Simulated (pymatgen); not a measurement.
# Diffraction lines of Ga

Gallium, orthorhombic, space group Cmce (No. 64), with a = 4.523 Å, b = 7.661 Å and c = 4.524 Å. What is shown is a simulation from the crystal structure: Co Kα₁ radiation (1.7890 Å), from 5° to 70°, kinematic theory, a B factor of 1.5 Å². Lines under 1 % of the strongest are left out.

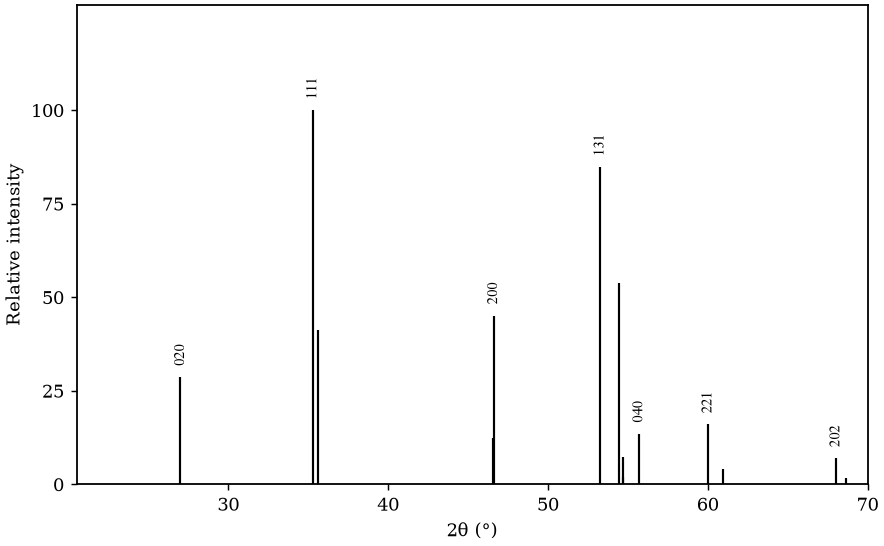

The highest line, (111), stands at 2θ = 35.28° (d = 2.952 Å). The next strongest, (131) at 53.26°, reaches 85 % of it. Six lines reach a fifth of the strongest: (020), (111), (021), (200), (131) and (112). h + k is even for every line, because the cell is C-centred.

The nine strongest lines:

| 2θ (°) | d (Å) | hkl | planes | relative intensity |
| --- | --- | --- | --- | --- |
| 27.01 | 3.830 | 020 | 2 | 29 |
| 35.28 | 2.952 | 111 | 8 | 100 |
| 35.63 | 2.923 | 021 | 4 | 41 |
| 46.59 | 2.262 | 002 | 2 | 12 |
| 46.60 | 2.261 | 200 | 2 | 45 |
| 53.26 | 1.996 | 131 | 8 | 85 |
| 54.42 | 1.956 | 112 | 8 | 54 |
| 55.68 | 1.915 | 040 | 2 | 13 |
| 60.01 | 1.789 | 221 | 8 | 16 |

Measured cost: 2.4 s on 1 thread of Arm Neoverse N1, shared host (pymatgen, X-ray powder pattern, Ga).
